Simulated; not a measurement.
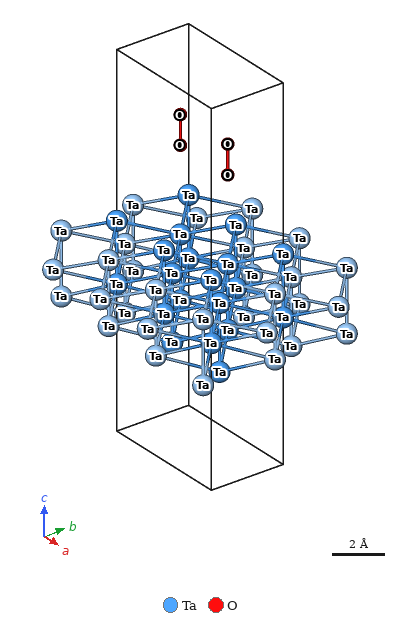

Figure 1. The structure (ball-and-stick view of the 2 × 1 repeat of the cell, with the vacuum cut short, seen slightly off an axis; neighbours outside the cell are drawn fainter). An atom can appear more than once, as a periodic image. Near neighbours in the periodic cell (some may lie outside the picture): Ta has 4 Ta at 2.57 to 2.87 Å; Ta has 7 Ta at 2.57 to 2.87 Å; O has 1 O at 1.25 Å.

# Single-point calculation of Ta$_{3}$O (part 1 of 3)

The run: single-point calculation of Ta$_{3}$O (slab, 8 atoms in the cell). Method and program: DFT PBE, scalar-relativistic, plane waves, PAW, PAW set soft_1, spin-polarised.

The structure derives from an entry of the Crystallography Open Database. Figures and captions count atoms from 1; the log counts them from 0 in places.

### Input file
```yaml
crystal:
  lattice:
    - [4.6937283337, 0.0, 0.0]
    - [-2.3468641668, 4.0648879754, 0.0]
    - [0.0, 0.0, 22.4881920915]
  atoms:
    - { symbol: Ta, position: [0.6666666667, 0.3333333333, 0.1778711238] }
    - { symbol: Ta, position: [0.3333333333, 0.6666666667, 0.2204758507] }
    - { symbol: Ta, position: [0.0, 0.0, 0.2630805777] }
    - { symbol: Ta, position: [0.6666666667, 0.3333333333, 0.30236615] }
    - { symbol: Ta, position: [0.3333333333, 0.6666666667, 0.3395087736] }
    - { symbol: Ta, position: [0.0, 0.0, 0.3774510666] }
    - { symbol: O, position: [0.3333333333, 0.6666666667, 0.5006268199], spin: 1.0 }
    - { symbol: O, position: [0.3333333333, 0.6666666667, 0.5562115461], spin: 1.0 }
basis:
  ecutwfc: 420
kpoints:
  mp_grid: { grid: [6, 6, 1] }
hamiltonian:
  xc: pbe
  pseudopotentials: { kind: paw, paw: { folder: soft_1 } }
scf:
  occupations: { method: gaussian, width: 0.1 }
output:
  forces: true
  eigenvalues: true
  populations: true
  write_density: true
  write_potential: true
  elf: true
  volumetric_format: npy
magnetization:
  spin_polarized: true
efield:
  axis: 3
  dipole_correction: true
  ramp_width: 0.04
```

Run on 4 threads of Arm Neoverse N1, 98 GiB of memory available, shared host.

Run as:
```bash
dft run input.yaml --threads 4 --pin off --max-ram 12288MiB --backend cpu --events-out ev --progress --plain --runs-dir out
```

### Log
```
Engine: dft, aarch64-unknown-linux-gnu
Pseudopotentials: kind: paw
Pseudopotential: Ta, paw, valence charge 13, recommended cutoff 420 eV (normal), [file]
Pseudopotential: O, paw, valence charge 6, recommended cutoff 420 eV (normal), [file]
Functional definition: PBE
  parameter kappa = 0.804
  parameter beta = 0.06672455060314922
  exchange = pbe_x(kappa = kappa, mu = beta*pi^2/3)
  correlation = pbe_c(beta = beta)
Crystal: 8 atoms, lattice volume = 429.063 Å³
Basis set: ecut = 420 eV, 8337 PW (Γ), exchange–correlation on 64×64×320 points (8 copies of the dense FFT grid, shifted against one another)
Bands: 56, of which v1, the nominal top of the filled ones, is band 45 counted from 1 (44 counted from 0)
Symmetry: 6 space group operations
k-points: 7 of 36 (time reversal used)
Non-local potential: Ta, projectors of the file, l = 0: 3, l = 1: 2, l = 2: 2, l = 3: 1
Non-local potential: O, projectors of the file, l = 0: 2, l = 1: 2, l = 2: 1
PAW form: soft (Blöchl's): semilocal exchange-correlation on the pseudo side does not see the compensation charge
PAW one-centre angular grid: Ta, 590 points (default); XC on 64 Gauss nodes
PAW one-centre angular grid: O, 110 points (default); XC on 64 Gauss nodes
Starting moments: Σ|m| = 2 μB on 2 of 8 sites
Initial wavefunctions: pseudopotential atomic-orbital guess
Functional: x = pbe(κ = 0.804, μ = 0.2195149727645171), c = pbe(β = 0.06672455060314922)
```

Timing: the PBE single point behind this (8 atoms in its input) needed 50 s on 4 threads of Arm Neoverse N1. The machine was shared with other jobs. The program was a development build.
